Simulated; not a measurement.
# Which band structure is which?

TiS₂ and HfS₂ in one structure type (P3̄m1), both from an r²SCAN calculation with spin–orbit coupling by the program. They differ in one element alone, Ti and Hf, which stand in one column of the periodic table. Each panel has its zero at its own valence-band top.

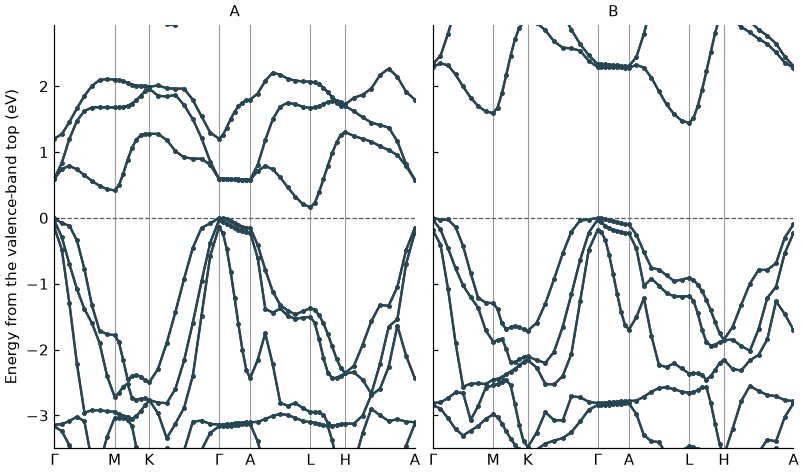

**Which panel shows which compound? The gap rises down the column in these runs.**

A is TiS₂ and B is HfS₂.

```
compound  a (Å)  gap on the path (eV)      kind  valence top  conduction bottom
    TiS₂   3.41                  0.16  indirect            Γ                  L
    HfS₂   3.64                  1.44  indirect            Γ                  L
```

Both gaps are indirect on this path. Spin–orbit coupling is included.

Measured cost of the runs behind these results (r2SCAN, spin-orbit, 3 atoms, cutoff 500 eV), all on 4 threads of Arm Neoverse V2, shared host:

| run | formula | k-mesh | dense mesh | wall time |
| --- | --- | --- | --- | --- |
| SCF | TiS2 | 15×15×8 | – | 45 s |
| SCF, dense-mesh levels and bands, from a saved state | TiS2 | 15×15×8 | 18×18×8 | 94 s |
| SCF | HfS2 | 9×9×6 | – | 20 s |
| SCF, dense-mesh levels and bands, from a saved state | HfS2 | 9×9×6 | 18×18×8 | 97 s |
